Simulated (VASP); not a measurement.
# A VASP study of VO2 (PBEsol + U): structure first, properties next, part 6 of 14

Wanted: the relaxed cell of VO2 and its properties. The start is a cell from a database of measured crystal structures.

VASP 6.6.1, plane waves and PAW; the level of theory is named at each step.

So far, gap on the k-mesh (eV): step 2 (magnetic order: ferromagnetic) 1.48; step 3 (magnetic order: antiferromagnetic within the cell) 1.76; step 6 (magnetic order: antiferromagnetic, q = (1/2, 1/2, 0)) 1.57.

The database entry behind the starting cell differs from later determinations by our own check (a about 0.6 % short), so it need not match the best structure at ambient conditions.

**8. First try**

This step: PBEsol, DFT+U (V d 5 eV), spin-polarised from a ferromagnetic start; plane waves and PAW (V_sv, O) (VASP 6.6.1).

System of this step: VO2. It takes space group P4_2/mnm (No. 136, tetragonal). The conventional cell has a = 4.530 Å, b = 4.530 Å, c = 2.869 Å, α = 90.00°, β = 90.00°, γ = 90.00°. Nearest to V lie 6 O at 1.90 to 1.95 Å. O has 3 V at 1.90 to 1.95 Å nearest. Farther neighbours and most contacts between anions are not listed.

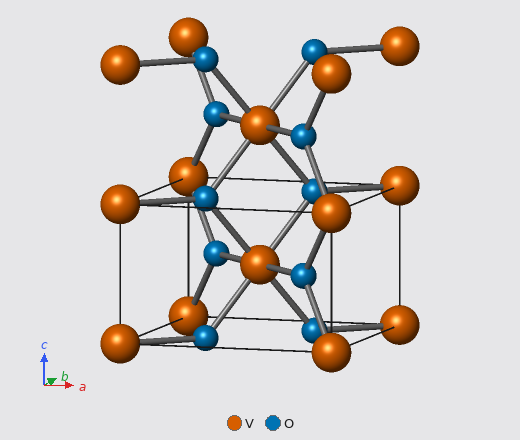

The cell of this step (vanadium orange, oxygen blue). 1×1×2 cells are drawn. Some periodic images of atoms are drawn too.

This run is made with a changed input; what comes of it follows.

Input file INCAR:

```
SYSTEM = VO2
PREC = Accurate
ENCUT = 520
EDIFF = 1E-06
NELM = 71
ISMEAR = 0
SIGMA = 0.05
LREAL = .FALSE.
ALGO = Normal
GGA = PS
NBANDS = 36
ISPIN = 2
MAGMOM = 1.07 1.07 -0.05 -0.05 -0.05 -0.05
LDAU = .TRUE.
LDAUTYPE = 2
LDAUL = 2 -1
LDAUU = 5 0
LDAUJ = 0 0
LDAUPRINT = 1
LASPH = .TRUE.
LMAXMIX = 4
LORBIT = 11
LWAVE = .FALSE.
LCHARG = .FALSE.
KPAR = 8
IBRION = 2
NSW = 2
ISIF = 3
EDIFFG = -0.01
```

Input file POSCAR:

```
VO2
1.0
    4.5300000000      0.0000000000      0.0000000000
    0.0000000000      4.5300000000      0.0000000000
    0.0000000000      0.0000000000      2.8690000000
V O
2 4
Direct
    0.0000000000      0.0000000000      0.0000000000
    0.5000000000      0.5000000000      0.5000000000
    0.3050000000      0.3050000000      0.0000000000
    0.1950000000      0.8050000000      0.5000000000
    0.6950000000      0.6950000000      0.0000000000
    0.8050000000      0.1950000000      0.5000000000
```

Input file KPOINTS:

```
Automatic mesh
0
Gamma
5 5 8
0 0 0
```

Potentials, in the order of the species: V_sv and O (PBE family, release 64).

On the command line:

```sh
mpirun -np 8 vasp_std
```

What it wrote:

```text
[... set-up lines as in an earlier step ...]
 entering main loop
       N       E                     dE             d eps       ncg     rms          rms(c)
DAV:   1     0.635696427851E+03    0.63570E+03   -0.27044E+04  4336   0.151E+03
DAV:   2    -0.973383806472E+01   -0.64543E+03   -0.60586E+03  4580   0.478E+02
DAV:   3    -0.614773517407E+02   -0.51744E+02   -0.50937E+02  4816   0.144E+02
DAV:   4    -0.623257441966E+02   -0.84839E+00   -0.84661E+00  4792   0.191E+01
[...]
DAV:  15    -0.462480327073E+02   -0.79599E-05   -0.68886E-05  4584   0.714E-02    0.256E-02
DAV:  16    -0.462480383693E+02   -0.56620E-05   -0.59784E-06  4308   0.281E-02    0.103E-02
DAV:  17    -0.462480390040E+02   -0.63478E-06   -0.14423E-06  2892   0.907E-03
   1 F= -.46248039E+02 E0= -.46248039E+02  d E =-.462480E+02  mag=     2.0000
[...]
N       E                     dE             d eps       ncg     rms          rms(c)
DAV:   1    -0.507820054265E+02   -0.45340E+01   -0.18761E+02  4356   0.121E+02    0.229E+01
DAV:   2    -0.486969864260E+02    0.20850E+01   -0.20839E+01  4324   0.534E+01    0.127E+01
DAV:   3    -0.464972725579E+02    0.21997E+01   -0.32256E+00  4984   0.187E+01    0.624E+00
DAV:   4    -0.463502824533E+02    0.14699E+00   -0.15582E+00  4476   0.740E+00    0.243E+00
[...]
DAV:  11    -0.462841735495E+02   -0.61980E-05   -0.10350E-05  4748   0.275E-02    0.120E-02
DAV:  12    -0.462841748896E+02   -0.13401E-05   -0.36402E-06  3696   0.167E-02    0.444E-03
DAV:  13    -0.462841748270E+02    0.62617E-07   -0.58112E-07  2440   0.571E-03
   2 F= -.46284175E+02 E0= -.46284175E+02  d E =-.361358E-01  mag=     2.0000
 trial-energy change:   -0.036136  1 .order   -0.103362   -0.824096    0.617371
 step:   0.5018(harm=  0.5717)  dis= 0.01579  next Energy=   -46.446293 (dE=-0.198E+00)
```

It took 49 s on 8 MPI ranks of AMD EPYC 7R43, shared host; peak memory 2 GiB.

OUTCAR, selected parts (step 8):

```text
atom =   1  type =  1  l = 2

 onsite density matrix

spin component  1

  0.5291  0.0000  0.2556  0.0000 -0.0000
  0.0000  0.2036  0.0000 -0.0726  0.0000
  0.2556  0.0000  0.7763  0.0000  0.0000
  0.0000 -0.0726  0.0000  0.2036  0.0000
 -0.0000  0.0000  0.0000  0.0000  0.1633

spin component  2

  0.2163  0.0000 -0.1111  0.0000  0.0000
  0.0000  0.1688  0.0000 -0.0729  0.0000
 -0.1111  0.0000  0.1177  0.0000  0.0000
  0.0000 -0.0729  0.0000  0.1688  0.0000
  0.0000  0.0000  0.0000  0.0000  0.1109

 occupancies and eigenvectors

  o =  0.0455  v =  0.0000  0.0000  0.0000  0.0000  0.0000 -0.5453 -0.0000 -0.8382  0.0000  0.0000      0.0000  0.0000  0.0000  0.0000  0.0000  0.0000  0.0000  0.0000  0.0000  0.0000
  o =  0.0960  v =  0.0000  0.0000  0.0000  0.0000  0.0000  0.0000  0.7071  0.0000  0.7071 -0.0000      0.0000  0.0000  0.0000  0.0000  0.0000  0.0000  0.0000  0.0000  0.0000  0.0000
  o =  0.1109  v =  0.0000  0.0000  0.0000  0.0000  0.0000 -0.0000  0.0000 -0.0000  0.0000 -1.0000      0.0000  0.0000  0.0000  0.0000  0.0000  0.0000  0.0000  0.0000  0.0000  0.0000
  o =  0.1309  v =  0.0000 -0.7071  0.0000 -0.7071  0.0000  0.0000  0.0000  0.0000  0.0000  0.0000      0.0000  0.0000  0.0000  0.0000  0.0000  0.0000  0.0000  0.0000  0.0000  0.0000
  o =  0.1633  v =  0.0000  0.0000 -0.0000  0.0000  1.0000  0.0000  0.0000  0.0000  0.0000  0.0000      0.0000  0.0000  0.0000  0.0000  0.0000  0.0000  0.0000  0.0000  0.0000  0.0000
  o =  0.2417  v =  0.0000  0.0000  0.0000  0.0000  0.0000  0.0000 -0.7071  0.0000  0.7071  0.0000      0.0000  0.0000  0.0000  0.0000  0.0000  0.0000  0.0000  0.0000  0.0000  0.0000
  o =  0.2762  v =  0.0000 -0.7071  0.0000  0.7071  0.0000  0.0000  0.0000  0.0000  0.0000  0.0000      0.0000  0.0000  0.0000  0.0000  0.0000  0.0000  0.0000  0.0000  0.0000  0.0000
  o =  0.2885  v =  0.0000  0.0000  0.0000  0.0000  0.0000 -0.8382 -0.0000  0.5453  0.0000  0.0000      0.0000  0.0000  0.0000  0.0000  0.0000  0.0000  0.0000  0.0000  0.0000  0.0000
  o =  0.3688  v = -0.8471  0.0000  0.5314  0.0000  0.0000  0.0000  0.0000  0.0000  0.0000  0.0000      0.0000  0.0000  0.0000  0.0000  0.0000  0.0000  0.0000  0.0000  0.0000  0.0000
  o =  0.9367  v = -0.5314 -0.0000 -0.8471  0.0000 -0.0000  0.0000  0.0000  0.0000  0.0000  0.0000      0.0000  0.0000  0.0000  0.0000  0.0000  0.0000  0.0000  0.0000  0.0000  0.0000

atom =   2  type =  1  l = 2

 onsite density matrix

spin component  1

  0.5291  0.0000 -0.2556  0.0000  0.0000
  0.0000  0.2036  0.0000  0.0726  0.0000
 -0.2556  0.0000  0.7763  0.0000  0.0000
  0.0000  0.0726  0.0000  0.2036  0.0000
  0.0000  0.0000  0.0000  0.0000  0.1633

spin component  2

  0.2163  0.0000  0.1111  0.0000  0.0000
  0.0000  0.1688  0.0000  0.0729  0.0000
  0.1111  0.0000  0.1177  0.0000  0.0000
  0.0000  0.0729  0.0000  0.1688  0.0000
  0.0000  0.0000  0.0000  0.0000  0.1109

[...]
o =  0.2885  v =  0.0000  0.0000  0.0000  0.0000  0.0000 -0.8382  0.0000 -0.5453  0.0000 -0.0000      0.0000  0.0000  0.0000  0.0000  0.0000  0.0000  0.0000  0.0000  0.0000  0.0000
  o =  0.3688  v = -0.8471  0.0000 -0.5314  0.0000  0.0000  0.0000  0.0000  0.0000  0.0000  0.0000      0.0000  0.0000  0.0000  0.0000  0.0000  0.0000  0.0000  0.0000  0.0000  0.0000
  o =  0.9367  v = -0.5314  0.0000  0.8471  0.0000 -0.0000  0.0000  0.0000  0.0000  0.0000  0.0000      0.0000  0.0000  0.0000  0.0000  0.0000  0.0000  0.0000  0.0000  0.0000  0.0000

 spin component 1
 k-point     1 :       0.0000    0.0000    0.0000
  band No.  band energies     occupation
    ...
     22       2.3837      1.00000
     23       3.4314      1.00000
     24       3.8122      1.00000
     25       3.8122      1.00000
     26       4.3892      1.00000
     27       5.5793      0.00000
     28       5.7525      0.00000
     29       5.7525      0.00000
     30       6.2839      0.00000
     31       7.5914      0.00000
    ...

 k-point     2 :       0.2000    0.0000    0.0000
  band No.  band energies     occupation
    ...
     22       2.5896      1.00000
     23       3.1129      1.00000
     24       3.2387      1.00000
     25       3.6145      1.00000
     26       4.2269      1.00000
     27       5.8631      0.00000
     28       5.9198      0.00000
     29       6.0242      0.00000
     30       6.7681      0.00000
     31       7.4179      0.00000
    ...

  Total       -5.7946971     -5.7946971     -6.0236878     -0.0000000      0.0000000      0.0000000
  in kB     -143.5926303   -143.5926303   -149.2670209     -0.0000000      0.0000000      0.0000000
  external PRESSURE =    -145.4840938 kB  Pullay stress =       0.0000000 kB

 POSITION                                       TOTAL-FORCE (eV/Angst)
 -----------------------------------------------------------------------------------
      0.00000      0.00000      0.00000         0.000000      0.000000      0.000000
      2.29407      2.29407      1.53570         0.000000      0.000000      0.000000
      1.36752      1.36752      0.00000         0.173537      0.173537     -0.000000
      0.92656      3.66159      1.53570        -0.173537      0.173537     -0.000000
      3.22063      3.22063      0.00000        -0.173537     -0.173537      0.000000
      3.66159      0.92656      1.53570         0.173537     -0.173537      0.000000
 -----------------------------------------------------------------------------------
    total drift:                                0.000000      0.000000      0.000000

  FREE ENERGIE OF THE ION-ELECTRON SYSTEM (eV)
  ---------------------------------------------------
  free  energy   TOTEN  =       -46.2841748270 eV

  energy  without entropy=      -46.2841748270  energy(sigma->0) =      -46.28417483

 magnetization (x)
# of ion       s       p       d       tot
------------------------------------------
    1        0.014   0.012   1.091   1.117
    2        0.014   0.012   1.091   1.117
    3       -0.003  -0.068   0.000  -0.070
    4       -0.003  -0.068   0.000  -0.070
    5       -0.003  -0.068   0.000  -0.070
    6       -0.003  -0.068   0.000  -0.070
--------------------------------------------------
tot          0.017  -0.246   2.181   1.952

[... 7 parts as in an earlier step ...]

[... 17 further parts left out ...]
[key lines of the parts left out:]
E-fermi :   4.5973
```

CONTCAR:

```
VO2
   1.00000000000000
     4.5881410135015370   -0.0000000000000000    0.0000000000000000
     0.0000000000000000    4.5881410135015370    0.0000000000000000
     0.0000000000000000    0.0000000000000000    3.0713948750501241
  V               O
     2     4
Direct
     0.0000000000000000    0.0000000000000000    0.0000000000000000
     0.5000000000000000    0.5000000000000000    0.5000000000000000
     0.2980542995095607    0.2980542995095607    0.0000000000000000
     0.2019457004904393    0.7980542995095607    0.5000000000000000
     0.7019457004904393    0.7019457004904393    0.0000000000000000
     0.7980542995095607    0.2019457004904393    0.5000000000000000
```

The relaxation used up its NSW steps before forces and stress met EDIFFG.

The fault in the input: too few ionic steps (NSW = "2"). Raise NSW.

(Part 6 of 14 ends here.)

[Lines on the potential files, build, host, timing and source positions are cut from VASP's logs without a mark.]

[Logs are printed without paths, hosts, clocks, repeated set-up lines and the standing remarks that a program may print on its own settings, such as how far it seeks lower states.]

[Hosts, paths, dates, database ids (printed as entryN), source tags and the programs' standing remarks are cut or masked in the printed files.]

[A measured line is paired with the nearest computed mode of its activity, which favours agreement.]

[In band tables of VASP the shares of atoms and orbitals are scaled to a sum of 1 inside the atoms' spheres.]
